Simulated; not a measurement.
RhH: single-point calculation

The run: single-point calculation of RhH (Fm-3m, 2 atoms in the cell). Method and program: DFT, revPBE, plane waves, PAW, spin-polarised.

The structure derives from a Materials Project entry.

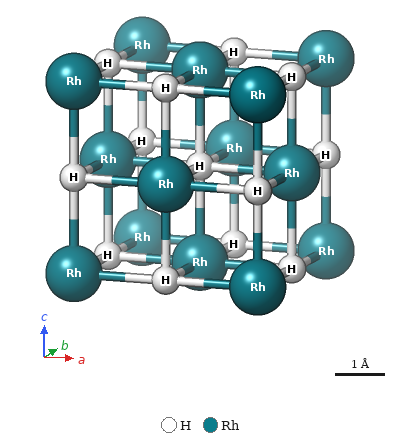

Fig. 1: The structure as given in the input (ball-and-stick view of the cell 4 times as large as that of the calculation, set on its symmetry axes, seen slightly off an axis). Near neighbours in the crystal (not all of them lie inside the picture): H has 6 Rh at 2.01 Å; Rh has 6 H at 2.01 Å.

### Input file
```yaml
crystal:
  lattice:
    - [0.0, 2.0124788818, 2.0124788818]
    - [2.0124788818, 0.0, 2.0124788818]
    - [2.0124788818, 2.0124788818, 0.0]
  atoms:
    - { symbol: H, position: [0.5, 0.5, 0.5] }
    - { symbol: Rh, position: [0.0, 0.0, 0.0], spin: -1.0 }
magnetization:
  spin_polarized: true
kpoints:
  mp_grid: { grid: [17, 17, 17] }
  band_path:
    path:
      - [0.0, 0.0, 0.0]
      - [0.5, 0.0, 0.5]
      - [0.625, 0.25, 0.625]
      - [0.375, 0.375, 0.75]
      - [0.0, 0.0, 0.0]
      - [0.5, 0.5, 0.5]
      - [0.5, 0.25, 0.75]
      - [0.5, 0.0, 0.5]
    npoints: 14
scf:
  occupations: { method: fermi_dirac, width: 0.03 }
  eigensolver: { kind: davidson }
hamiltonian:
  xc: revpbe
  pseudopotentials: { kind: paw }
output:
  forces: true
  stress: true
  eigenvalues: true
  efg: { contact_densities: true }
  populations: true
basis:
  precision: f64
```

Hardware: 1 thread of Arm Neoverse V1, 24 GiB of memory available, shared host.

Command:
```bash
dft run input.yaml --threads 1 --pin off --max-ram 3072MiB --backend cpu --events-out ev --progress --plain --runs-dir out
```

### The program's output
```
Rh: output.efg is read without spin–orbit coupling, which moves field gradients at and beside such atoms by some per cent and up to a factor of two; PAW files take it under magnetization.noncollinear and magnetization.spin_orbit
Engine: dft, aarch64-unknown-linux-gnu
Pseudopotentials: kind: paw
Pseudopotential: H, paw, valence charge 1, recommended cutoff 420 eV (normal), H.paw
Pseudopotential: Rh, paw, valence charge 17, recommended cutoff 420 eV (normal), Rh.paw
Functional definition: revPBE
  parameter kappa = 1.245
  parameter beta = 0.06672455060314922
  exchange = pbe_x(kappa = kappa, mu = beta*pi^2/3)
  correlation = pbe_c(beta = beta)
Crystal: 2 atoms, lattice volume = 16.301 Å³
Basis set: ecut = 420 eV, 331 PW (Γ), exchange–correlation on 40×40×40 points (8 copies of the dense FFT grid, shifted against one another)
Bands: 14, of which v1, the nominal top of the filled ones, is band 9 counted from 1 (8 counted from 0)
Symmetry: 48 space group operations
Space group: Fm-3m (ITA 225), of the structure as read, at distance tolerance 2.5e-5 Å
Magnetic group: BNS 225.116 (UNI 1618), of the structure as read, at distance tolerance 2.5e-5 Å
k-points: 165 of 4913
Non-local potential: H, projectors of the file, l = 0: 2, l = 1: 1
Non-local potential: Rh, projectors of the file, l = 0: 3, l = 1: 2, l = 2: 2, l = 3: 1
PAW form: soft (Blöchl's): semilocal exchange-correlation on the pseudo side does not see the compensation charge
PAW frozen core: Rh, regenerated for the run's functional, and the local potential with it (the file was generated under x = pbe(κ = 0.804, μ = 0.2195149727645171), c = pbe(β = 0.06672455060314922))
PAW one-centre angular grid: H, 110 points (default); XC on 64 Gauss nodes
PAW one-centre angular grid: Rh, 590 points (default); XC on 64 Gauss nodes
Initial density: superposition of atomic densities (chi_scale 0.1, normalization cell)
Starting moments: Σ|m| = 1 μB on 1 of 2 sites
Initial wavefunctions: pseudopotential atomic-orbital guess
Functional: x = revpbe(κ = 1.245, μ = 0.2195149727645171), c = pbe(β = 0.06672455060314922)
iter 1 solved again at ethr=9.12e-3 eV; its pass at ethr=1.00e-1 eV (dr2=1.64e0 eV) is discarded
SCF iter   1: F=—  HF=-6424.740235 eV  |F-HF|=—  |Δ(HF+E_count)|=         —  Δρ=6.99e-2 (↑3.41e-2 ↓6.99e-2)  dr2=1.67e0  dr2_m=1.17e-1  M=-0.412 μB ∫|m|=0.424 μB  β_m=0.30  ethr=9.12e-3  ⟨swp⟩=2.1  Hψ=23208  notcnv=0
Mixer restart at iter 1: flushing history
preconditioner: auto → none  [metal: Δε(μ)=0.012 eV  Ē_g=13.504 eV  σ=0.030 eV  W_gap=0.10  n_scr=8 (ndim 8)  ℏωp=29.1 eV  f_vac=0.000  D(μ)=1.59/eV (n_scr^D=14)  sad-step TF]
SCF iter   2: F=—  HF=-6424.220892 eV  |F-HF|=—  |Δ(HF+E_count)|=   5.19e-1  Δρ=4.43e-2 (↑2.15e-2 ↓4.43e-2)  dr2=6.34e-1  dr2_m=5.74e-2  M=-0.403 μB ∫|m|=0.416 μB  β_m=0.53  ethr=9.12e-3  ⟨swp⟩=2.0  Hψ=9244  notcnv=0  defer=1
iter 3 solved again at ethr=2.90e-5 eV; its pass at ethr=3.52e-3 eV (dr2=5.23e-3 eV) is discarded
SCF iter   3: F=—  HF=-6423.968800 eV  |F-HF|=—  |Δ(HF+E_count)|=   2.52e-1  Δρ=7.85e-3 (↑7.85e-3 ↓6.45e-3)  dr2=5.48e-3  dr2_m=4.24e-3  M=-0.356 μB ∫|m|=0.374 μB  β_m=0.73  ethr=2.90e-5  ⟨swp⟩=3.1  Hψ=21270  notcnv=0  defer=26
SCF iter   4: F=—  HF=-6423.985686 eV  |F-HF|=—  |Δ(HF+E_count)|=   1.69e-2  Δρ=2.81e-3 (↑2.81e-3 ↓1.27e-3)  dr2=6.41e-4  dr2_m=5.55e-4  M=-0.320 μB ∫|m|=0.340 μB  β_m=0.87  ethr=2.90e-5  ⟨swp⟩=3.1  Hψ=10812  notcnv=0  defer=12
SCF iter   5: F=—  HF=-6423.986004 eV  |F-HF|=—  |Δ(HF+E_count)|=   3.18e-4  Δρ=1.60e-3 (↑4.35e-4 ↓1.60e-3)  dr2=4.40e-4  dr2_m=1.00e-4  M=-0.302 μB ∫|m|=0.321 μB  β_m=0.90  ethr=3.56e-6  ⟨swp⟩=3.0  Hψ=11328  notcnv=0  defer=9
SCF iter   6: F=—  HF=-6423.985807 eV  |F-HF|=—  |Δ(HF+E_count)|=   1.97e-4  Δρ=5.71e-4 (↑2.31e-4 ↓5.71e-4)  dr2=2.90e-5  dr2_m=2.19e-5  M=-0.296 μB ∫|m|=0.314 μB  β_m=0.95  ethr=2.44e-6  ⟨swp⟩=2.5  Hψ=8173  notcnv=0  defer=4
SCF iter   7: F=—  HF=-6423.985791 eV  |F-HF|=—  |Δ(HF+E_count)|=   1.65e-5  Δρ=9.12e-5 (↑4.06e-5 ↓9.12e-5)  dr2=5.69e-7  dr2_m=5.70e-7  M=-0.291 μB ∫|m|=0.309 μB  β_m=0.96  ethr=1.61e-7  ⟨swp⟩=2.5  Hψ=8507  notcnv=0  defer=1
SCF iter   8: F=—  HF=-6423.985791 eV  |F-HF|=—  |Δ(HF+E_count)|=   1.56e-7  Δρ=1.29e-5 (↑1.29e-5 ↓6.47e-6)  dr2=3.69e-8  dr2_m=7.39e-9  M=-0.290 μB ∫|m|=0.307 μB  β_m=0.98  ethr=3.16e-9  ⟨swp⟩=3.0  Hψ=9889  notcnv=0  defer=1
SCF iter   9: F=—  HF=-6423.985791 eV  |F-HF|=—  |Δ(HF+E_count)|=   2.49e-8  Δρ=8.62e-7 (↑5.97e-7 ↓8.62e-7)  dr2=7.12e-11  dr2_m=3.98e-11  M=-0.289 μB ∫|m|=0.307 μB  β_m=0.98  ethr=2.05e-10  ⟨swp⟩=3.0  Hψ=9218  notcnv=0  defer=1
SCF iter  10: F=-6423.985791 eV  HF=-6423.985791 eV  |F-HF|=7.37e-11  |Δ(HF+E_count)|=  6.73e-11  Δρ=5.86e-7 (↑5.86e-7 ↓2.14e-7)  dr2=9.58e-11  dr2_m=7.01e-12  M=-0.289 μB ∫|m|=0.307 μB  ethr=1.00e-12  ⟨swp⟩=3.3  Hψ=10624  notcnv=0
SCF 1 converged in 10 iterations: F = -6423.985791 eV  dr2 = 9.58e-11
  greatest PAW one-centre occupation: 1.000 electrons in one spin orbital (limit 2), on the Rh atom at site 1 (counted from 0), in its partial waves of l = 0
```

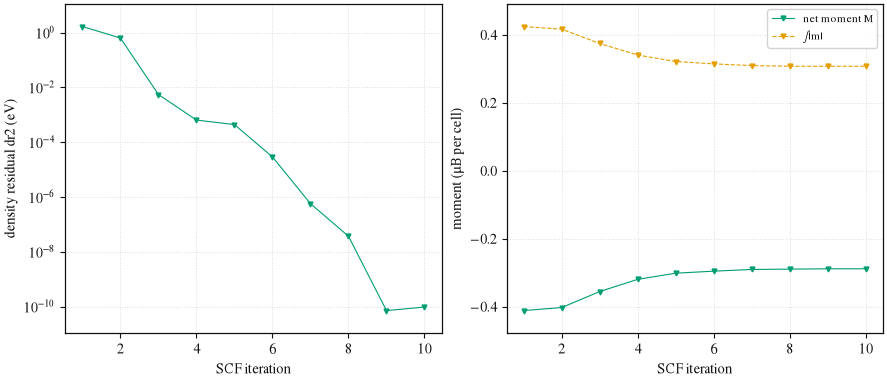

Fig. 2: Convergence of the self-consistent field: density residual dr2 and magnetic moment against the SCF iteration. The residual falls almost steadily, with no more than small rises. The net moment goes from −0.4 to −0.3 μB per cell.

```
the search or the solves at the SCF's close seem to have found levels that the self-consistency loop had missed (the run counts 2). By its estimate they hold under 1e-12 electrons; where the run keeps them, the occupations were computed again with them
NSCF: frozen V_eff on 99 k-points
SCF converged after 10 iterations
Magnetization: -0.2894 μB (8.8553 up, 9.1447 down)
Absolute magnetization: 0.3071 μB (∫|ρ↑−ρ↓|, with the PAW one-centre terms)
Spin contamination: 0.0006 ħ² per cell (⟨S²⟩ above its minimum at these occupations)
Per-site moments (μB) at R_I (Å): [(0.004054154500520328, 0.8301475387424999), (-0.24767898333724783, 0.8301475387424999)]
Free energy (F): -6423.985791 eV
Harris-Foulkes:  -6423.985791 eV  (|F-HF|=7.37e-11)
Internal energy: -6423.979803 eV  (E = F + TS)
E sigma→0 (E₀):  -6423.982797 eV
Entropy (-TS):   -0.005987 eV (-2.994 meV/atom)
Fermi energy:    19.781461 eV
--- Per-component energies (eV) ---
  E_band       = -114.806377
  E_kinetic    = 588.686951
  E_local      = -1702.861531  (includes V_loc(G=0)·N_el)
  E_nonlocal   = 357.130649
  E_hartree    = 602.855271
  E_xc         = -231.363322
  E_vxc        = -290.635105  (∫ρ·V_xc dr)
  E_paw        = -3593.677422  (= ΣΔE_a)
  E_vpaw       = -272.838498  (= ΣTr[D̂ρ^β])
  E_aug_tail   = 0.000146  (compensation charges beyond the density's cutoff)
  E_ewald      = -2444.675682
  E_core_change = -0.074863  (= ΣΔE_core)
  E_smearing   = -0.005987  (= −TS)
  E_closure    = -0.000000  (closes the sum)
  Σ components = -6423.985791   (vs F -6423.985791, Δ=0.00e0)
--- Forces (eV/Å), atoms counted from 1 ---
  atom   1  H      0.00000000     0.00000000     0.00000000
  atom   2  Rh    -0.00000000     0.00000000     0.00000000
  max |Σ_I F_I| component: 3.62e-31 eV/Å
--- Stress (GPa, compression-positive) ---
        5.603604       0.000000      -0.000000
        0.000000       5.603604       0.000000
        0.000000       0.000000       5.603604
  P = ⅓ Tr σ = 5.6036 GPa (56.036 kbar)
--- PAW observables at the nuclei: V_zz in 10²¹ V/m², potentials from the cell's mean, atoms counted from 1 ---
  atom   1  H  V_zz =    +0.000000   η = 0.0000   by run symmetry: forbidden
            electrostatic potential = -52.866119 V   contact ρ = 2.368254 e/Å³   contact ρ_s (e/Å³): all electrons +0.012178, valence +0.012174
  atom   2  Rh V_zz =    -0.000000   η = 0.0000   by run symmetry: forbidden
            electrostatic potential = -7027.032479 V   contact ρ = 790201.608260 e/Å³   contact ρ_s (e/Å³): all electrons +1.101950, valence +0.555293
--- Band table (eV; the first three rows and the last of 330) ---
  k-point 0 ↑: bands = ["-58.6339", "-26.3229", "-26.3229", "-26.3229", "8.9756", "17.0568", "17.0568", "17.0568", "18.5528", "18.5528", "31.1334", "34.7019", "36.5197", "36.5197"]
  k-point 1 ↑: bands = ["-58.6320", "-26.3381", "-26.3250", "-26.3250", "9.0850", "17.0010", "17.1007", "17.1007", "18.5205", "18.5205", "30.6103", "34.8460", "36.6861", "36.6861"]
  k-point 2 ↑: bands = ["-58.6266", "-26.3811", "-26.3307", "-26.3307", "9.4067", "16.8422", "17.2072", "17.2072", "18.4553", "18.4553", "29.5031", "35.1825", "37.1649", "37.1649"]
  k-point 164 ↓: bands = ["-58.7970", "-26.8627", "-26.8363", "-26.7294", "11.9303", "15.9344", "16.2643", "18.0179", "20.0315", "24.2480", "26.4341", "27.1572", "28.3664", "40.3893"]
--- Löwdin populations: 2 sites ---
  site symbol       q [e]    m [muB]
     0      H      1.0704     0.0046
     1     Rh     16.8299    -0.2981
  spilling = 0.005538 (of n_electrons = 18.000000)
```

### Summary

```csv
quantity,value
outcome,converged
space group (tolerance 0.01 Å),Fm-3m (225)
electrons treated,18
free energy,−6423.9858 eV
Fermi energy,19.781 eV
net moment of the cell,−0.29 μB
integrated absolute moment,0.31 μB
pressure,5.60 GPa
largest force (length of the vector),under 0.001 eV/Å
wall time,9.8 s
peak memory,0.36 GiB
```

Settings chosen away from the usual ones: hamiltonian.xc = "revpbe", scf.eigensolver.kind = "davidson", basis.precision = "f64". The program warns: the field gradients leave out spin–orbit coupling. The cell is under a pressure of 5.6 GPa at this level, so it is not at its equilibrium volume.
